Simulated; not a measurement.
**Run report: BSiH₃Te, geometry relaxation**

System: BSiH₃Te.
Method: RKS PBE-D4/def2-SVP.

Figures and captions count atoms from 1; the log counts them from 0 in places.

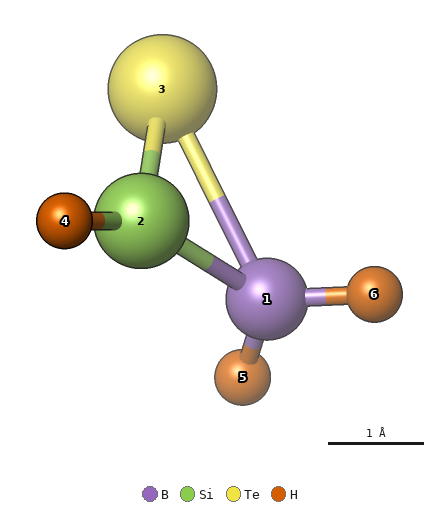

**Figure 1.** The input geometry (ball-and-stick view, seen at a tilt; atoms are numbered from 1 in the order of the input).

Summary

```json
{"quantity": "outcome", "value": "converged"}
{"quantity": "total energy", "value": "−15886.6103 eV"}
{"quantity": "mean-field energy", "value": "−15886.4445 eV"}
{"quantity": "dispersion energy", "value": "−0.1659 eV"}
{"quantity": "SCF solution under orbital rotations", "value": "stable"}
{"quantity": "largest force (length of the vector) at the end", "value": "0.015 eV/Å"}
{"quantity": "dipole moment", "value": "1.96 D"}
{"quantity": "hardware", "value": "2 threads of Arm Neoverse V2, 23 GiB of memory available, shared host"}
{"quantity": "wall time", "value": "7 s (CPU time 13 s)"}
{"quantity": "peak memory", "value": "0.14 GiB"}
```

The input
```yaml
crystal:
  periodic: [false, false, false]
  atoms:
    - {symbol: B, position_ang: [0.607823, 0.453978, 0.285894]}
    - {symbol: Si, position_ang: [-0.577569, -0.967617, -0.305055]}
    - {symbol: Te, position_ang: [-1.686032, 0.799968, -0.665107]}
    - {symbol: H, position_ang: [-0.872347, -2.340714, -0.515078]}
    - {symbol: H, position_ang: [1.468055, 0.864343, -0.357614]}
    - {symbol: H, position_ang: [0.727603, 0.755855, 1.389081]}
basis:
  gaussian: {orbitals: def2-SVP}
hamiltonian: {xc: pbe, dispersion: d4}
relax: {f_tol: 0.03, max_steps: 250}
```

Run as:
```bash
dft run in.yaml --threads 2 --pin off --events-out ev --progress --plain --max-ram 4352MiB
```

Output
```
Functional definition: PBE
  name "PBE"
  cite "Perdew, Burke & Ernzerhof, Phys. Rev. Lett. 77, 3865 (1996) doi:10.1103/PhysRevLett.77.3865"
  parent pbe
  parameter kappa = 0.804
  parameter beta = 0.06672455060314922
  exchange = pbe_x(kappa = kappa, mu = beta*pi^2/3)
  correlation = pbe_c(beta = beta)
844 factors; their error is unknown
mean field evaluation 1: about -15876.6862 eV, gradient 4.8e1 eV
mean field evaluation 2: about -15826.3355 eV, gradient 9.3e1 eV
mean field evaluation 4: about -15883.7946 eV, gradient 2.1e1 eV
mean field evaluation 8: about -15885.5843 eV, gradient 9.5e-2 eV
mean field evaluation 16: about -15885.5457 eV, gradient 3.7e-5 eV
mean field -15885.54573417 eV, -583.7830381210 hartree, gradient 3.7e-5 eV, S^2 0.000000; 0 other end points of the search recorded, 0 dependent functions left out
the calculation of the forces begins
reference -15885.54576426 eV, -583.7830392269 hartree; 23, 23 occupied and 50, 50 virtual orbitals, 844 factors
relax step   1: F+E_penalty+E_count = -15885.71339489 eV  Δ(F+E_penalty+E_count) = +0.000e0 eV  max|allowed force component| = 5.219e0 eV/Å  Δτ_max = 0.0000 Å  (26 SCF iters, accepted)
these checks for a lower state are left out or cut short: starts, cluster_reference, orbital_swaps, neighbouring_geometries, increment
844 factors; their error is unknown
mean field -15886.37236494 eV, -583.8134162417 hartree, gradient 2.7e-5 eV, S^2 0.000000; 0 other end points of the search recorded, 0 dependent functions left out
the calculation of the forces begins
reference -15886.37239543 eV, -583.8134173622 hartree; 23, 23 occupied and 50, 50 virtual orbitals, 844 factors
relax step   2: F+E_penalty+E_count = -15886.53751601 eV  Δ(F+E_penalty+E_count) = -8.241e-1 eV  max|allowed force component| = 1.171e0 eV/Å  Δτ_max = 0.1962 Å  (34 SCF iters, accepted)
these checks for a lower state are left out or cut short: starts, cluster_reference, orbital_swaps, neighbouring_geometries, increment
844 factors; their error is unknown
mean field -15886.43251377 eV, -583.8156266704 hartree, gradient 7.8e-6 eV, S^2 0.000000; 0 other end points of the search recorded, 0 dependent functions left out
the calculation of the forces begins
reference -15886.43254445 eV, -583.8156277978 hartree; 23, 23 occupied and 50, 50 virtual orbitals, 844 factors
relax step   3: F+E_penalty+E_count = -15886.59749679 eV  Δ(F+E_penalty+E_count) = -5.998e-2 eV  max|allowed force component| = 2.635e-1 eV/Å  Δτ_max = 0.0640 Å  (29 SCF iters, accepted)
these checks for a lower state are left out or cut short: starts, cluster_reference, orbital_swaps, neighbouring_geometries, increment
844 factors; their error is unknown
mean field evaluation 32: about -15886.4686 eV, gradient 1.4e0 eV
mean field -15886.44148836 eV, -583.8159564805 hartree, gradient 2.4e-5 eV, S^2 0.000000; 0 other end points of the search recorded, 0 dependent functions left out
the calculation of the forces begins
reference -15886.44151894 eV, -583.8159576044 hartree; 23, 23 occupied and 50, 50 virtual orbitals, 844 factors
relax step   4: F+E_penalty+E_count = -15886.60710208 eV  Δ(F+E_penalty+E_count) = -9.605e-3 eV  max|allowed force component| = 2.063e-1 eV/Å  Δτ_max = 0.0484 Å  (28 SCF iters, accepted)
these checks for a lower state are left out or cut short: starts, cluster_reference, orbital_swaps, neighbouring_geometries, increment
844 factors; their error is unknown
mean field -15886.44274582 eV, -583.8160026911 hartree, gradient 2.2e-5 eV, S^2 0.000000; 0 other end points of the search recorded, 0 dependent functions left out
the calculation of the forces begins
reference -15886.44277631 eV, -583.8160038117 hartree; 23, 23 occupied and 50, 50 virtual orbitals, 844 factors
relax step   5: F+E_penalty+E_count = -15886.60846179 eV  Δ(F+E_penalty+E_count) = -1.360e-3 eV  max|allowed force component| = 7.663e-2 eV/Å  Δτ_max = 0.0363 Å  (29 SCF iters, accepted)
these checks for a lower state are left out or cut short: starts, cluster_reference, orbital_swaps, neighbouring_geometries, increment
844 factors; their error is unknown
mean field -15886.44428282 eV, -583.8160591750 hartree, gradient 2.1e-5 eV, S^2 0.000000; 0 other end points of the search recorded, 0 dependent functions left out
the calculation of the forces begins
reference -15886.44431331 eV, -583.8160602953 hartree; 23, 23 occupied and 50, 50 virtual orbitals, 844 factors
relax step   6: F+E_penalty+E_count = -15886.61007663 eV  Δ(F+E_penalty+E_count) = -1.615e-3 eV  max|allowed force component| = 4.325e-2 eV/Å  Δτ_max = 0.0176 Å  (29 SCF iters, accepted)
these checks for a lower state are left out or cut short: starts, cluster_reference, orbital_swaps, neighbouring_geometries, increment
844 factors; their error is unknown
mean field -15886.44444322 eV, -583.8160650696 hartree, gradient 2.1e-5 eV, S^2 0.000000; 0 other end points of the search recorded, 0 dependent functions left out
the calculation of the forces begins
reference -15886.44447368 eV, -583.8160661889 hartree; 23, 23 occupied and 50, 50 virtual orbitals, 844 factors
relax step   7: F+E_penalty+E_count = -15886.61030776 eV  Δ(F+E_penalty+E_count) = -2.311e-4 eV  max|allowed force component| = 1.096e-2 eV/Å  Δτ_max = 0.0069 Å  (29 SCF iters, accepted)
844 factors; their error is unknown
mean field evaluation 64: about -15885.2425 eV, gradient 1.6e1 eV
```

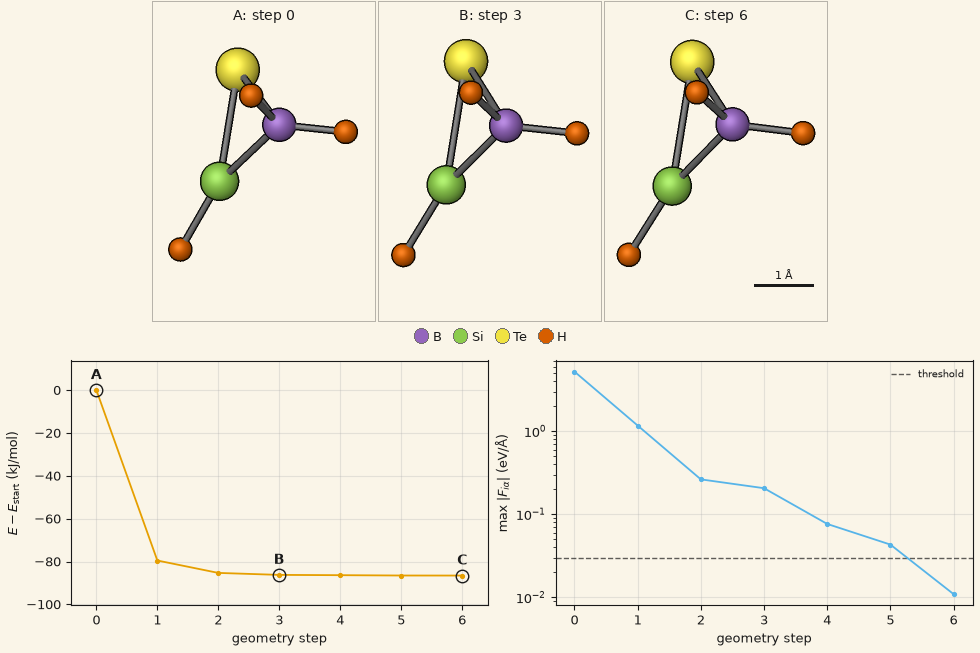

**Figure 2.** Frames of the relaxation (ball-and-stick view, seen at a tilt) above the curves, on which the letters mark them (the first geometry is step 0 here and step 1 in the log).

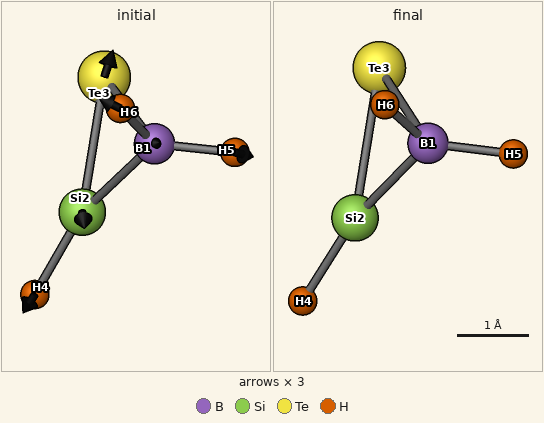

**Figure 3.** Before (left) and after (right) the relaxation, at one scale (ball-and-stick view, seen at a tilt). The black arrows give the displacements, magnified 3 times. The energy falls by 86.5 kJ/mol in 6 geometry steps. Largest force component: 5.2 eV/Å at the start, 0.011 eV/Å at the end. Te3 moves most after the best rigid fit: 0.14 Å. Largest moves by element: Te 0.14 Å, H 0.12 Å, Si 0.12 Å, B 0.04 Å. Among the contacts that change: Si2–Te3 2.117 → 2.356 Å, Si2–H4 1.420 → 1.511 Å, B1–Te3 2.507 → 2.597 Å, B1–H5 1.150 → 1.214 Å. Among the angles that change: H5–B1–H6 111.4° → 122.9°, B1–Si2–H4 151.5° → 159.3°, Te3–B1–H5 115.0° → 109.1°. (Atoms are counted from 1 in the order of the input.)

```
mean field -15886.44444322 eV, -583.8160650696 hartree, gradient 2.1e-5 eV, S^2 0.000000; 1 other end points of the search recorded, 0 dependent functions left out
the calculation of the forces begins
reference -15886.44447368 eV, -583.8160661889 hartree; 23, 23 occupied and 50, 50 virtual orbitals, 844 factors
Total energy: -15886.61033821 eV, -583.8221615981 hartree
Atom 0 at     0.644175     0.473149     0.302479 Å, force    -0.003271     0.005044    -0.001150 eV/Å
Atom 1 at    -0.481763    -1.028212    -0.268101 Å, force     0.009908    -0.010962     0.003597 eV/Å
Atom 2 at    -1.719063     0.936065    -0.670646 Å, force    -0.003497     0.008496    -0.000979 eV/Å
Atom 3 at    -0.907855    -2.452320    -0.537131 Å, force    -0.001185     0.002481    -0.000369 eV/Å
Atom 4 at     1.481606     0.879430    -0.477536 Å, force    -0.000234    -0.002398    -0.002327 eV/Å
Atom 5 at     0.650433     0.757701     1.483057 Å, force    -0.001720    -0.002662     0.001228 eV/Å
Dipole moment:    -0.146310    -0.370407    -0.085032 e Å
```

Trajectory as extended XYZ (Å, eV, eV/Å), 7 frames, from step=1 to step=7
```
6
Properties=species:S:1:pos:R:3:forces:R:3 step=1 energy=-15885.71340
B     0.6078    0.4540    0.2859   -0.6081  -1.0884  -0.3257
Si   -0.5776   -0.9676   -0.3051    3.8368  -3.2793   1.4229
Te   -1.6860    0.8000   -0.6651   -3.4588   5.2187  -1.1420
H    -0.8723   -2.3407   -0.5151   -0.4596  -1.7153  -0.3013
H     1.4681    0.8643   -0.3576    1.0409   0.5343  -1.4686
H     0.7276    0.7559    1.3891   -0.3511   0.3301   1.8148
6
Properties=species:S:1:pos:R:3:forces:R:3 step=2 energy=-15886.53752
B     0.6670    0.3907    0.3070   -0.0630   0.4381   0.0004
Si   -0.5014   -1.0355   -0.2769   -0.3584   1.1714  -0.0791
Te   -1.7568    0.9820   -0.6838    0.4358  -0.7881   0.1358
H    -0.8690   -2.4408   -0.5199   -0.1797  -0.5875  -0.1127
H     1.4639    0.8933   -0.4408    0.2251  -0.0960  -0.3081
H     0.6638    0.7761    1.4465   -0.0598  -0.1378   0.3637
6
Properties=species:S:1:pos:R:3:forces:R:3 step=3 energy=-15886.59750
B     0.6440    0.4502    0.3010    0.2635   0.1690   0.1221
Si   -0.5080   -1.0012   -0.2776   -0.0679   0.1179  -0.0214
Te   -1.7826    0.9389   -0.6974    0.1504  -0.0682   0.0595
H    -0.8734   -2.4344   -0.5214   -0.0669  -0.1700  -0.0389
H     1.5050    0.8665   -0.4561   -0.1490  -0.0258  -0.0383
H     0.6827    0.7459    1.4836   -0.1301  -0.0230  -0.0831
6
Properties=species:S:1:pos:R:3:forces:R:3 step=4 energy=-15886.60710
B     0.6487    0.4507    0.3030    0.1441   0.2063   0.0739
Si   -0.4985   -1.0107   -0.2741   -0.0180  -0.1772  -0.0186
Te   -1.7385    0.9442   -0.6784   -0.0268   0.0382  -0.0090
H    -0.8858   -2.4491   -0.5275   -0.0200   0.0211  -0.0072
H     1.4855    0.8761   -0.4738   -0.0607  -0.0473   0.0302
H     0.6560    0.7545    1.4829   -0.0186  -0.0411  -0.0692
6
Properties=species:S:1:pos:R:3:forces:R:3 step=5 energy=-15886.60846
B     0.6551    0.4648    0.3066    0.0021   0.0761   0.0057
Si   -0.4790   -1.0251   -0.2667   -0.0337  -0.0766  -0.0192
Te   -1.7339    0.9213   -0.6779    0.0224   0.0632   0.0135
H    -0.9189   -2.4442   -0.5414    0.0435  -0.0060   0.0181
H     1.4871    0.8852   -0.4731   -0.0190  -0.0287  -0.0045
H     0.6572    0.7637    1.4846   -0.0152  -0.0281  -0.0136
6
Properties=species:S:1:pos:R:3:forces:R:3 step=6 energy=-15886.61008
B     0.6492    0.4687    0.3043   -0.0209   0.0190  -0.0076
Si   -0.4839   -1.0254   -0.2688    0.0140  -0.0432   0.0032
Te   -1.7237    0.9347   -0.6727   -0.0050   0.0250  -0.0006
H    -0.9074   -2.4515   -0.5369    0.0076   0.0169   0.0043
H     1.4824    0.8805   -0.4774    0.0020  -0.0088   0.0007
H     0.6510    0.7588    1.4836    0.0023  -0.0088   0.0000
6
Properties=species:S:1:pos:R:3:forces:R:3 step=7 energy=-15886.61031
B     0.6442    0.4731    0.3025   -0.0033   0.0050  -0.0011
Si   -0.4818   -1.0282   -0.2681    0.0099  -0.0110   0.0036
Te   -1.7191    0.9361   -0.6706   -0.0035   0.0085  -0.0010
H    -0.9079   -2.4523   -0.5371   -0.0012   0.0025  -0.0004
H     1.4816    0.8794   -0.4775   -0.0002  -0.0024  -0.0023
H     0.6504    0.7577    1.4831   -0.0017  -0.0027   0.0012
```

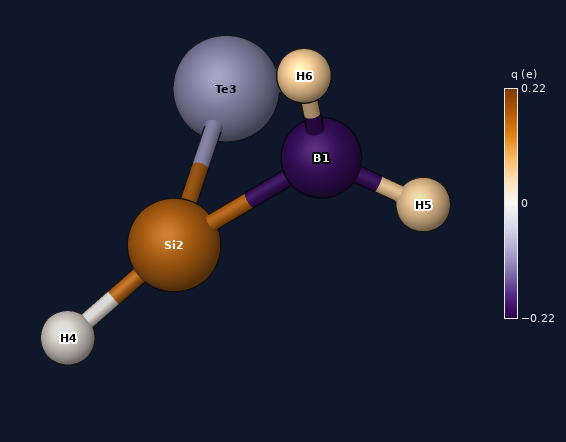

**Figure 4.** Mulliken charges, as the colour of each atom (ball-and-stick view, seen at a tilt; atoms are numbered from 1 in the order of the input). By element: B −0.21, Si +0.16, Te −0.09 and H +0.02 to +0.06 e.
